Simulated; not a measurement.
# Electron bands of NiO by spin

NiO in the cubic space group Fm3̄m, a = 4.172 Å. Calculated with the PBE+U functional (a plane-wave cutoff of 420 eV and 12 × 12 × 12 k-points). The cell of 2 atoms carries a moment of 2.00 μB. Zero is the Fermi level, the same for both spins.

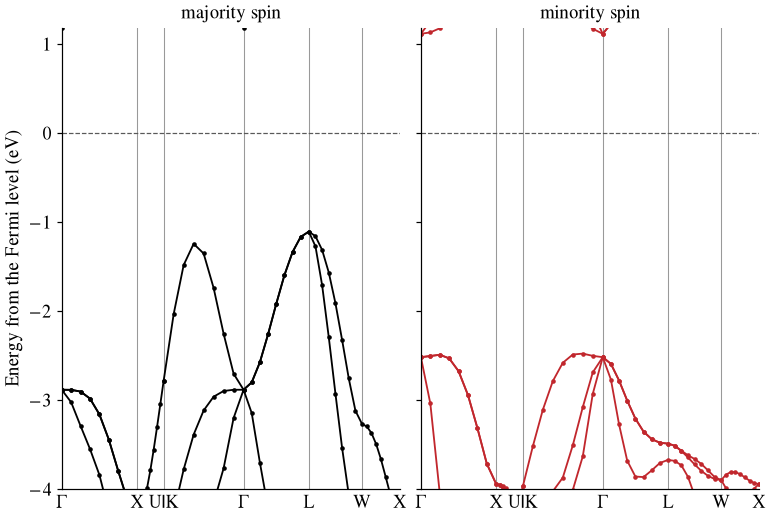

The majority spin has a gap of 2.29 eV at the Fermi level on these lines, from −1.11 to 1.18 eV. The minority spin has a gap of 3.59 eV at the Fermi level on these lines, from −2.48 to 1.11 eV. The bands are those of this one magnetic state; whether another order of the moments lies lower isn't tested here.

What the underlying runs cost (PBE+U, spin-polarised, NiO, 2 atoms, k-mesh 12×12×12, cutoff 420 eV), all on 4 threads of AMD EPYC 9R14 (Zen 4), shared host:

| run | dense mesh | wall time |
| --- | --- | --- |
| SCF | – | 3.3 s |
| SCF, dense-mesh levels and bands, from a saved state | 14×14×14 | 4.1 s |
